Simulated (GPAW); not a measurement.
**Li K ELNES/XANES of LiPd (P-6m2) from DFT**

What does one-electron theory with a core hole give for the Li K edge of LiPd (P-6m2)?

Calculated with GPAW 26.7.0; X-ray absorption from dipole matrix elements to empty bands, plane-wave PAW LDA.

## 1. Set-up

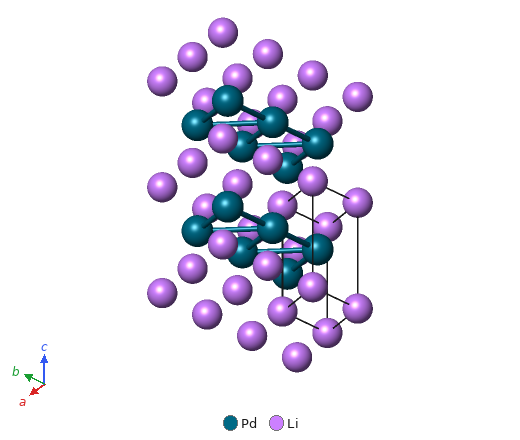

The cell as given, from a free direction (palladium blue, lithium purple). 2×3×2 cells are drawn. Some periodic images of atoms are drawn too.

As a file:

```xyz
2
Lattice="2.7673 0.0000 0.0000 -1.3837 2.3966 0.0000 0.0000 0.0000 4.1306" Properties=species:S:1:pos:R:3 pbc="T T T"
Pd    0.0000    1.5977    2.0653
Li    0.0000    0.0000    0.0000
```

## 2. The field without a hole

The ground state comes first: it tells whether the system has a gap, which decides how the excited electron is treated.

scf.py

```python
import numpy as np
from ase import Atoms
from ase.parallel import parprint, paropen
from gpaw import GPAW, PW, FermiDirac, Mixer, MixerDif, setup_paths
from gpaw.test import gen
setup_paths.insert(0, '.')
gen('Li', name='nch1s', xcname='LDA', corehole=(1, 0, 0), write_xml=True)
from gpaw.mpi import world
world.barrier()

atoms = Atoms('PdLi',
    cell=[[2.7673, 0, 0],
     [-1.38365, 2.3965521, 0],
     [0, 0, 4.1306]],
    scaled_positions=[[0.33333333, 0.66666667, 0.5],
     [0, 0, 0]],
    pbc=True)
atoms.calc = calc = GPAW(legacy_gpaw=True, mode=PW(500), xc='LDA', setups={1: 'nch1s'},
    kpts={'size': (10, 10, 6), 'gamma': True}, occupations=FermiDirac(0.05),
    charge=0, mixer=Mixer(0.1, 5, 50), maxiter=150,
    convergence={'density': 0.0001}, txt='scf.txt')
energy = atoms.get_potential_energy() + calc.get_reference_energy()
ef = calc.get_fermi_level()
out = dict(energy=energy, fermi=ef, forces=atoms.get_forces().tolist())
parprint(f'all-electron energy {energy:.4f} eV, Fermi level {ef:.4f} eV')
ev = np.array([[calc.get_eigenvalues(k, s) for k in range(len(calc.get_ibz_k_points()))] for s in range(calc.get_number_of_spins())])
out['homo'], out['lumo'], out['counts'] = ev[ev < ef].max(), ev[ev > ef].min(), sorted(set((ev < ef).sum((0, 2)).tolist()))
out['filled'] = (ev[:, 0] < ef).sum(1).tolist()
import json
with paropen('out.json', 'w') as f:
    json.dump(out, f)
```

On the command line:

```bash
$ OMP_NUM_THREADS=1 mpirun -n 4 gpaw python scf.py
```

Numbers of over 12 decimals in the logs are rounded to 6 here.

The log of the run:

```text
Input parameters:
  convergence: {density: 0.0001}
  kpts: {gamma: True,
         size: (10, 10, 6)}
  maxiter: 150
  mixer: {backend: pulay,
          beta: 0.1,
          method: separate,
          nmaxold: 5,
          weight: 50}
  mode: {ecut: 500.0,
         name: pw}
  occupations: {fixmagmom: False,
                name: fermi-dirac,
                width: 0.05}
  setups: {1: nch1s}

Initialize ...

[... PAW data sets ...]

Reference energy: -137297.686902  # eV

Spin-paired calculation

[... convergence settings ...]
Symmetries present (total): 12
  [... symmetry matrices ...]

600 k-points: 10 x 10 x 6 Monkhorst-Pack grid + [1/20,1/20,1/12]
56 k-points in the irreducible part of the Brillouin zone
       k-points in crystal coordinates                weights
   0:     0.00000000    0.00000000    0.00000000          1/600
   1:     0.00000000    0.00000000    0.16666667          2/600
   2:     0.00000000    0.00000000    0.33333333          2/600
   3:     0.00000000    0.00000000    0.50000000          1/600
   4:     0.10000000    0.00000000    0.00000000          6/600
   5:     0.10000000    0.00000000    0.16666667         12/600
   6:     0.10000000    0.00000000    0.33333333         12/600
   7:     0.10000000    0.00000000    0.50000000          6/600
   8:     0.20000000   -0.10000000    0.00000000          6/600
   9:     0.20000000   -0.10000000    0.16666667         12/600
          ...
  55:     0.50000000    0.50000000    0.50000000          3/600

Wave functions: Plane wave expansion
  Cutoff energy: 500.000 eV
  Number of coefficients (min, max): 675, 717
  Pulay-stress correction: 0.000000 eV/Ang^3 (de/decut=0.000000)
  Using FFTW library
  Wavefunction extrapolation:
    Improved wavefunction reuse through dual PAW basis

Occupation numbers: Fermi-Dirac:
  width: 0.0500  # eV

Eigensolver
   Davidson(niter=2)

Densities:
  Coarse grid: 15*15*24 grid
  Fine grid: 30*30*48 grid
  Total Charge: 0.000000

Density mixing:
  Method: separate
  Backend: pulay
  Linear mixing parameter: 0.1
  old densities: 5
  Width of damping distribution: 1.1
  Damping of long wavelength oscillations: 50

[... Hamiltonian set-up ...]
Number of atoms: 2
Number of atomic orbitals: 16
Number of bands in calculation: 15
Number of valence electrons: 17
Bands to converge: occupied

... initialized

Initializing position-dependent things.

Density initialized from atomic densities
Creating initial wave functions:
  15 bands from LCAO basis set

        Pd

       Li

Atomic positions and initial magnetic moments

Positions:
   0 Pd    -0.000000    1.597701    2.065300    ( 0.0000,  0.0000,  0.0000)
   1 Li     0.000000    0.000000    0.000000    ( 0.0000,  0.0000,  0.0000)

Unit cell:
           periodic     x           y           z      points  spacing
  1. axis:    yes    2.767300    0.000000    0.000000    15     0.1598
  2. axis:    yes   -1.383650    2.396552    0.000000    15     0.1598
  3. axis:    yes    0.000000    0.000000    4.130600    24     0.1721

  Lengths:   2.767300   2.767300   4.130600
  Angles:   90.000000  90.000000 120.000000

Effective grid spacing dv^(1/3) = 0.1718

iter:   1   -11.725599
iter:   2    -9.005704   -1.08  -0.90
iter:   3    -8.158311   -0.86  -1.16
iter:   4    -8.128974   -3.05  -1.69
iter:   5    -8.091476   -2.52  -1.72
iter:   6    -8.086863   -2.84  -2.28
iter:   7    -8.086514c  -3.88  -2.57
iter:   8    -8.086221c  -3.66  -2.59
iter:   9    -8.084538c  -3.79  -2.47
iter:  10    -8.084528c  -4.82  -3.13
iter:  11    -8.084694c  -4.53  -3.17
iter:  12    -8.084532c  -5.25  -3.17
iter:  13    -8.084526c  -5.90  -3.32
[...]
iter:  17    -8.084539c  -6.78  -3.65
iter:  18    -8.084536c  -6.73  -3.73
iter:  19    -8.084541c  -6.97  -3.90
iter:  20    -8.084541c  -7.81c -4.42c

Converged after 20 iterations.

Dipole moment: (-2.725409, 1.573515, 0.000000) |e|*Ang

Energy contributions relative to reference atoms: (reference = -137297.686902)

Kinetic:         -2.636765
Potential:       -1.350832
External:        +0.000000
XC:              -3.899448
Entropy (-ST):   -0.009670
Local:           -0.192660
SIC:             +0.000000
--------------------------
Free energy:     -8.089376
Extrapolated:    -8.084541

Showing only first 2 kpts
 Kpt  Band  Eigenvalues  Occupancy
  0     6      2.91909    2.00000
  0     7      4.46890    2.00000
  0     8      4.46890    2.00000
  0     9      6.75149    0.00000

  1     6      2.92268    2.00000
  1     7      4.45533    2.00000
  1     8      4.45533    2.00000
  1     9      6.00746    0.00019

Fermi level: 5.54520

No gap
No difference between direct/indirect transitions

Forces in eV/Ang:
  0 Pd    0.00000    0.00000    0.00000
  1 Li    0.00000    0.00000    0.00000
Scalar-relativistic atomic LDA calculation for Li (Lithium, Z=3)
Core hole in 1s state (1s occupation: 2.0)
300 radial gridpoints.
|------------------------------------------------|
|------------------------------------------------|
[... the atom generator's iteration count ...]

Energy contributions:
-------------------------
Kinetic:       +7.239206
XC:            -1.652020
Potential:    -12.922674
-------------------------
Total:         -7.335488

state      eigenvalue         ekin         rmax
-----------------------------------------------
1s^2.0 :    -1.878344     3.502985        0.365
2s^1.0 :    -0.105610     0.233235        3.124
2p^0.0 :    -0.041382     0.137004        3.898
-----------------------------------------------
(units: Bohr and Hartree)

Generating PAW setup
Kinetic energy of the core from tauc = 7.006868
Cutoffs:
rc(s)=2.000
rc(p)=2.000
rc(d)=2.000
rc(vbar)=1.800
rc(comp)=2.000
rc(nct)=2.000

Kinetic energy of the core states: 7.005971
Charge: 0.0
Core electrons: 2.0
Valence electrons: 1.0
Pseudo-core charge: 0.168869
Shape function alpha=2.500
Pseudo-electron charge 1.164086
state    eigenvalue         norm
--------------------------------
2s(1) :    -0.105610     0.995217
*s    :     0.894390
2p(0) :    -0.041382     0.995581
*p    :     0.958618
*d    :     0.000000
--------------------------------

Diagonalizing with gridspacing h=0.050

state   all-electron     PAW
-------------------------------
2s:      -0.105610    -0.105589
2p:      -0.041382    -0.041286
*d:                    0.026692
*f:                    0.061621
-------------------------------
all-electron energy -137305.7714 eV, Fermi level 5.5452 eV
```

Wall time 7 s (4 MPI ranks of Arm Neoverse V1, shared host); peak memory 0.17 GiB.

The mesh shows no gap, so the system is treated as a metal and the core electron is put at the Fermi level (neutral cell).

## 3. Spectrum without a core hole, Li atom 2

This cheap baseline ignores the attraction of the hole: it shows the absorber's empty states as they are in the ground state. The data set with a hole of occupation 0 only carries the core orbital.

The absorber has 6 Pd at 2.61 Å and 6 Li at 2.77 Å (anticuboctahedral, as in hcp, site symmetry -6m2).

xas.py

```python
import numpy as np
from ase import Atoms
from ase.parallel import parprint, paropen
from gpaw import GPAW, PW, FermiDirac, Mixer, MixerDif, setup_paths
from gpaw.test import gen
setup_paths.insert(0, '.')
gen('Li', name='nch1s', xcname='LDA', corehole=(1, 0, 0), write_xml=True)
from gpaw.mpi import world
world.barrier()

atoms = Atoms('PdLi',
    cell=[[2.7673, 0, 0],
     [-1.38365, 2.3965521, 0],
     [0, 0, 4.1306]],
    scaled_positions=[[0.33333333, 0.66666667, 0.5],
     [0, 0, 0]],
    pbc=True)
atoms.calc = calc = GPAW(legacy_gpaw=True, mode=PW(500), xc='LDA', setups={1: 'nch1s'},
    kpts={'size': (14, 14, 8), 'gamma': True}, occupations=FermiDirac(0.1),
    charge=0, mixer=Mixer(0.1, 5, 50), maxiter=150,
    convergence={'density': 0.0001}, txt='scf.txt')
energy = atoms.get_potential_energy() + calc.get_reference_energy()
ef = calc.get_fermi_level()
out = dict(energy=energy, fermi=ef, forces=atoms.get_forces().tolist())
parprint(f'all-electron energy {energy:.4f} eV, Fermi level {ef:.4f} eV')
ev = np.array([[calc.get_eigenvalues(k, s) for k in range(len(calc.get_ibz_k_points()))] for s in range(calc.get_number_of_spins())])
out['homo'], out['lumo'], out['counts'] = ev[ev < ef].max(), ev[ev > ef].min(), sorted(set((ev < ef).sum((0, 2)).tolist()))
out['filled'] = (ev[:, 0] < ef).sum(1).tolist()

from ase.units import Ha
from gpaw.xas import dipole_matrix_elements
nb = int(calc.get_number_of_electrons() / 2) + 25
top = nb
nscf = calc.fixed_density(kpts={'size': (8, 8, 5), 'gamma': True},
    convergence={'eigenstates': 1.0}, txt='nscf.txt')
nscf.diagonalize_full_hamiltonian(nbands=nb)
cell = atoms.cell.array
ops = [cell.T @ U.T @ np.linalg.inv(cell.T) for U in nscf.wfs.kd.symmetry.op_scc]
E = np.arange(-25, 34, 0.1)
fwhm = np.interp(E, [4, 25], [0.9, 3.5])
Y, X, zero, highest = 0, 0, 1e9, 1e9
for spin in range(nscf.get_number_of_spins()):
    wfs = nscf.wfs
    A = dipole_matrix_elements(wfs.setups[1])
    eps = np.zeros((wfs.kd.nibzkpts, nb))
    d = np.zeros((3, A.shape[1], wfs.kd.nibzkpts, nb), complex)
    for kpt in wfs.kpt_u:
        if kpt.s == spin and 1 in kpt.P_ani:
            eps[kpt.k] = kpt.eps_n * Ha
            d[:, :, kpt.k] = (kpt.weight * wfs.nspins / 2) ** 0.5 * np.inner(A, kpt.P_ani[1])
    world.sum(eps)
    world.sum(d)
    T = np.einsum('amkn,bmkn->abkn', d, d.conj()).real
    T = sum(np.einsum('ai,ijkn,bj->abkn', R, T, R) for R in ops) / len(ops)
    empty = eps > ef
    zero, highest = min(zero, eps[empty].min()), min(highest, eps[:, top - 1].min())
    lines = [(eps, T, empty)] if spin == 0 else lines + [(eps, T, empty)]
for eps, T, empty in lines:
    f = np.einsum('aakn->akn', T).reshape(3, -1)
    x = eps.ravel() - zero
    w = np.interp(x, E, fwhm) / 2.35482
    g = np.exp(-0.5 * ((E[:, None] - x) / w) ** 2) / (w * (2 * np.pi) ** 0.5)
    Y = Y + (f * empty.ravel()) @ g.T
    X = X + (f * ~empty.ravel()) @ g.T
out.update(E=E.round(2).tolist(), xas=Y.tolist(), xes=X.tolist(), zero=zero, valid=highest - zero, nk=len(eps), nb=nb)
for i in range(0, len(E), 10):
    parprint(f'{E[i]:7.2f}', *(f'{v:10.3e}' for v in Y[:, i]))
import json
with paropen('out.json', 'w') as f:
    json.dump(out, f)
```

On the command line:

```bash
$ OMP_NUM_THREADS=1 mpirun -n 4 gpaw python xas.py
```

The log of the run:

```text
Input parameters:
  convergence: {density: 0.0001}
  kpts: {gamma: True,
         size: (14, 14, 8)}
  maxiter: 150
  mixer: {backend: pulay,
          beta: 0.1,
          method: separate,
          nmaxold: 5,
          weight: 50}
  mode: {ecut: 500.0,
         name: pw}
  occupations: {fixmagmom: False,
                name: fermi-dirac,
                width: 0.1}
  setups: {1: nch1s}

Initialize ...

[...]
*p    :     0.958618
*d    :     0.000000
--------------------------------

Diagonalizing with gridspacing h=0.050

state   all-electron     PAW
-------------------------------
2s:      -0.105610    -0.105589
2p:      -0.041382    -0.041286
*d:                    0.026692
*f:                    0.061621
-------------------------------
all-electron energy -137305.8040 eV, Fermi level 5.5658 eV
[...]
32.00  2.064e-03  2.064e-03  2.719e-03
  33.00  2.181e-03  2.181e-03  2.509e-03
[key lines of the parts left out:]
Converged after 15 iterations.
Dipole moment: (-2.723538, 1.572435, 0.000000) |e|*Ang
Free energy:     -8.125209
Fermi level: 5.56580
```

Run time: 18 s. Hardware: 4 MPI ranks; peak memory 0.24 GiB; 72 s of CPU time.

The Li K spectrum, Li atom 2, no core hole (energy from the lowest empty level; intensity scaled to a mean of 1 over the first 20 eV; polarised curves are means over the symmetry-equivalent atoms):

```csv
E (eV),isotropic,ε ⊥ c,ε ∥ c
-2.0,0.00,0.00,0.00
-0.5,0.02,0.01,0.03
1.0,0.78,0.90,0.52
2.5,0.78,0.81,0.72
4.0,0.62,0.64,0.57
5.5,0.42,0.41,0.43
7.0,0.79,0.90,0.58
8.5,0.98,1.08,0.77
10.0,0.86,0.83,0.93
11.5,1.74,1.83,1.58
13.0,1.71,1.65,1.85
14.5,1.41,1.35,1.53
16.0,1.21,1.03,1.56
17.5,1.04,0.94,1.22
19.0,1.00,1.12,0.76
20.5,0.93,1.03,0.73
22.0,0.77,0.84,0.63
23.5,0.66,0.73,0.51
25.0,0.54,0.57,0.47
26.5,0.51,0.50,0.54
28.0,0.53,0.49,0.59
29.5,0.54,0.49,0.64
31.0,0.59,0.52,0.72
```

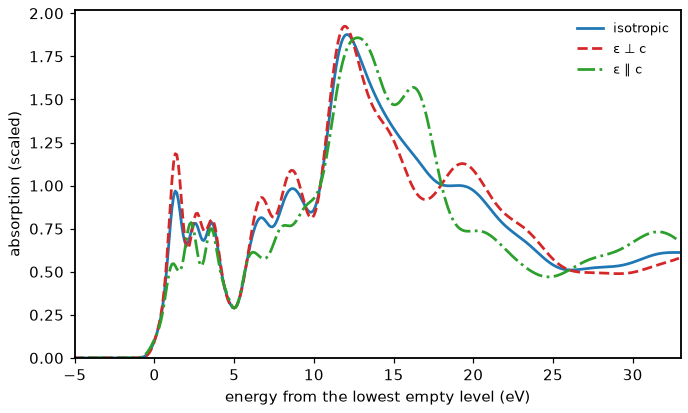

The Li K edge, Li atom 2, no core hole: main maxima at 1.3, 8.7 and 12.1 eV.

Main maxima below 24 eV (height): 1.3 eV (0.97), 2.5 eV (0.78), 3.6 eV (0.79), 6.7 eV (0.81), 8.7 eV (0.98) and 12.1 eV (1.88). A K edge sees empty p states on the absorber.

The same matrix elements for filled bands give the Li K emission of Li atom 2 (ground-state approximation; energy from the lowest empty level, largest value 1):

```csv
E (eV),emission
-24.0,0.00
-22.5,0.00
-21.0,0.00
-19.5,0.00
-18.0,0.00
-16.5,0.00
-15.0,0.00
-13.5,0.00
-12.0,0.00
-10.5,0.00
-9.0,0.00
-7.5,0.00
-6.0,0.03
-4.5,0.35
-3.0,0.97
-1.5,0.28
0.0,0.11
1.5,0.00
3.0,0.00
```

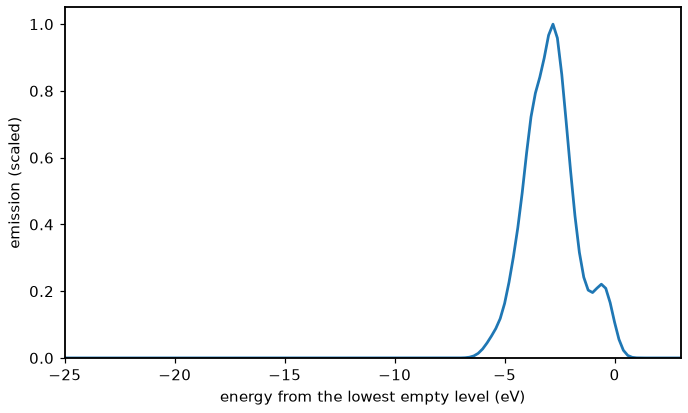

X-ray emission from the filled bands.

Emission maxima: -2.8 eV (1.00).

## 4. Reference energy of the supercell

The photon energy needs a difference of total energies, so the cell and mesh of the coming hole run are first run without a hole.

scf.py, as its differences from that of step 2:

```diff
@@ -10,11 +10,33 @@
 
-atoms = Atoms('PdLi',
-    cell=[[2.7673, 0, 0],
-     [-1.38365, 2.3965521, 0],
-     [0, 0, 4.1306]],
-    scaled_positions=[[0.33333333, 0.66666667, 0.5],
-     [0, 0, 0]],
+atoms = Atoms('Pd12Li12',
+    cell=[[5.5346, 0, 4.1306],
+     [-2.7673, 4.7931042, 4.1306],
+     [-2.7673, -4.7931042, 4.1306]],
+    scaled_positions=[[0.16666667, 0.33333333, 0],
+     [0.5, 0.66666667, 0.33333333],
+     [0.16666667, 0.83333333, 0.5],
+     [0.66666667, 0.33333333, 0.5],
+     [0.83333333, 0, 0.66666667],
+     [0.33333333, 0, 0.16666667],
+     [0.83333333, 0.5, 0.16666667],
+     [0.33333333, 0.5, 0.66666667],
+     [0.5, 0.16666667, 0.83333333],
+     [0, 0.66666667, 0.83333333],
+     [0.66666667, 0.83333333, 0],
+     [0, 0.16666667, 0.33333333],
+     [0, 0, 0],
+     [0.33333333, 0.33333333, 0.33333333],
+     [0, 0.5, 0.5],
+     [0.5, 0, 0.5],
+     [0.66666667, 0.66666667, 0.66666667],
+     [0.16666667, 0.66666667, 0.16666667],
+     [0.66666667, 0.16666667, 0.16666667],
+     [0.16666667, 0.16666667, 0.66666667],
+     [0.33333333, 0.83333333, 0.83333333],
+     [0.83333333, 0.33333333, 0.83333333],
+     [0.5, 0.5, 0],
+     [0.83333333, 0.83333333, 0.33333333]],
     pbc=True)
-atoms.calc = calc = GPAW(legacy_gpaw=True, mode=PW(500), xc='LDA', setups={1: 'nch1s'},
-    kpts={'size': (10, 10, 6), 'gamma': True}, occupations=FermiDirac(0.05),
+atoms.calc = calc = GPAW(legacy_gpaw=True, mode=PW(500), xc='LDA', setups={12: 'nch1s'},
+    kpts={'size': (3, 3, 3), 'gamma': True}, occupations=FermiDirac(0.1),
     charge=0, mixer=Mixer(0.1, 5, 50), maxiter=150,
```

On the command line:

```bash
$ OMP_NUM_THREADS=1 mpirun -n 4 gpaw python scf.py
```

The log of the run:

```text
Input parameters:
  convergence: {density: 0.0001}
  kpts: {gamma: True,
         size: (3, 3, 3)}
  maxiter: 150
  mixer: {backend: pulay,
          beta: 0.1,
          method: separate,
          nmaxold: 5,
          weight: 50}
  mode: {ecut: 500.0,
         name: pw}
  occupations: {fixmagmom: False,
                name: fermi-dirac,
                width: 0.1}
  setups: {12: nch1s}

Initialize ...

[...]
2s(1) :    -0.105610     0.995217
*s    :     0.894390
2p(0) :    -0.041382     0.995581
*p    :     0.958618
*d    :     0.000000
--------------------------------

Diagonalizing with gridspacing h=0.050

state   all-electron     PAW
-------------------------------
2s:      -0.105610    -0.105589
2p:      -0.041382    -0.041286
*d:                    0.026692
*f:                    0.061621
-------------------------------
all-electron energy -1647669.2670 eV, Fermi level 5.6448 eV
[key lines of the parts left out:]
Converged after 19 iterations.
Dipole moment: (-0.000000, 0.000000, -0.000000) |e|*Ang
Free energy:    -97.149777
Fermi level: 5.64481
```

Wall time 79 s (4 MPI ranks); peak memory 0.34 GiB.

Reference energy: -1647669.267 eV with the cores included.

(Part 1 of 3 ends here.)

[Banner, clock and machine lines of the logs are left out without a mark of their own.]

[Logs are printed without paths, hosts, clocks, repeated set-up lines and the standing remarks that a program may print on its own settings, such as how far it seeks lower states.]

[Hosts, paths, dates, database ids (printed as entryN), source tags and the programs' standing remarks are cut or masked in the printed files.]

[Lists of maxima count a maximum above −3 eV only where it reaches 4 % of the highest in the window and stands out from its surroundings by 2 % of it (1.5 % where it reaches 55 %); shoulders and weaker maxima are passed over, and of the rest the first, up to two pre-edge ones and the few strongest are named.]
